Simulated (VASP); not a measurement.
# NbAs: electron bands, by element

NbAs in the tetragonal space group I4₁md, with a = 3.454 Å and c = 11.780 Å. Computed with r²SCAN in VASP (8 × 8 × 8 k-points). The size of the dots shows how much of each state lies on each element, as shares of the weight projected on atoms.

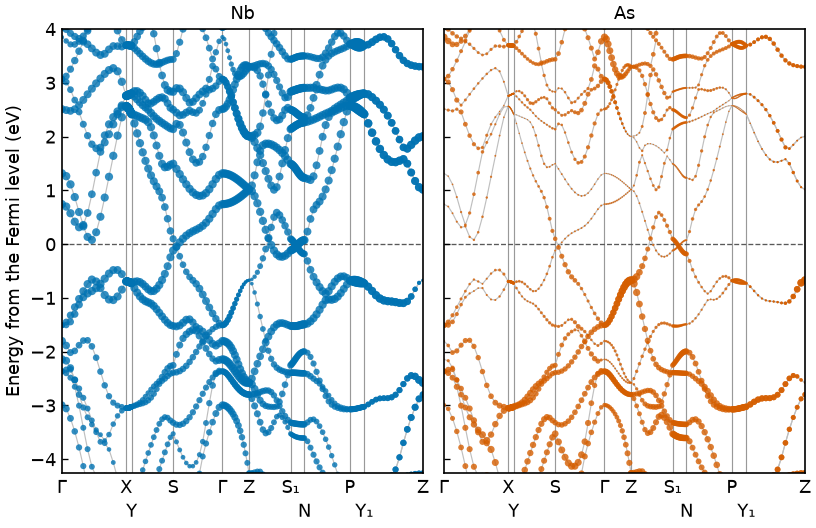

Within 0.3 eV of the Fermi level the states on these lines have 84 % of their weight on Nb and 16 % on As. The run leaves out spin–orbit coupling, which splits some of these bands by up to a few tenths of an eV.

Cost of the run (VASP, SCF and bands, r2SCAN, NbAs, 4 atoms, k-mesh 8×8×8, cutoff 400 eV): 11 min of wall time on 4 MPI ranks of AMD EPYC 7R43 (Zen 3), shared host.
